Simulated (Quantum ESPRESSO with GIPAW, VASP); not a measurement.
# Do plane-wave codes agree on the shieldings of ZrO2 (Cubic zirconia)?

The database entry behind the starting cell differs from later determinations by our own check (about 0.5 % short), so it need not match the best structure at ambient conditions.

The same structure and functional (PBE) go through two programs with their own PAW files. All values are calculated, scalar-relativistic and without spin-orbit coupling, include the cores, and leave out the macroscopic shape term.

Space group Fm-3m (No. 225); atoms are numbered in the order of the file.

```
Zr O
1.0
     0.00000    2.53500    2.53500
     2.53500    0.00000    2.53500
     2.53500    2.53500    0.00000
Zr O
1 2
Direct
  0.00000 0.00000 0.00000
  0.75000 0.75000 0.75000
  0.25000 0.25000 0.25000
```

- VASP 6.6.1: LCHIMAG, datasets Zr_sv and O (PBE 64), 560 eV, mesh 8×8×8
- gipaw.x (a patched development version of Quantum ESPRESSO): pslibrary recipes Zr spn and O n, 55 Ry, mesh 8×8×8

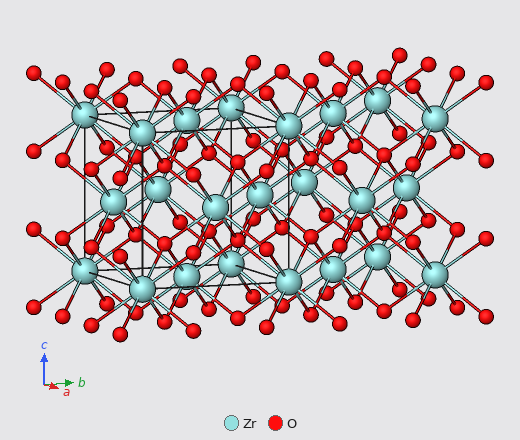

The structure (zirconium light teal, oxygen red). 1×2×1 conventional cells are drawn. Some periodic images of atoms are drawn too.

Q: What shieldings come out, and where do the programs part?

```csv
site,like atoms,σ VASP (ppm),σ gipaw.x (ppm)
Zr1,1,1813.0,1821.5
O2,2,-203.4,-196.4
```

VASP and gipaw.x, which both use linear response, differ by -8.5 ppm on Zr1 and by -7.0 ppm on O2, the extremes here. Their PAW files differ in radii and partial waves, and each program takes off its own shape term; no run here tells those causes apart. VASP's shape term for a sphere would add 8.4 ppm to every site.

Measured cost of this study's runs, whether or not they are used above (PBE, ZrO2, 3 atoms, k-mesh 8×8×8), on shared hosts:

| program | run | cutoff | hardware | wall time |
| --- | --- | --- | --- | --- |
| Quantum ESPRESSO's pw.x | SCF | 55 Ry | 4 MPI ranks of Arm Neoverse V2 | 15 s |
| Quantum ESPRESSO's gipaw.x | NMR shieldings | 55 Ry | 4 MPI ranks of Arm Neoverse V2 | 55 s |
| VASP | NMR shieldings and field gradients | 560 eV | 2 MPI ranks of Intel Xeon Platinum 8259CL at 2.50GHz (Skylake/Cascade Lake) | not given |

Each time is that of one step. Some steps read the files of earlier runs, which need not all be listed here.

[Logs are printed without paths, hosts, clocks, repeated set-up lines and the standing remarks that a program may print on its own settings, such as how far it seeks lower states.]

[Hosts, paths, dates, database ids (printed as entryN), source tags and the programs' standing remarks are cut or masked in the printed files.]

[This study's Quantum ESPRESSO runs used a patched development version (8.0dev).]
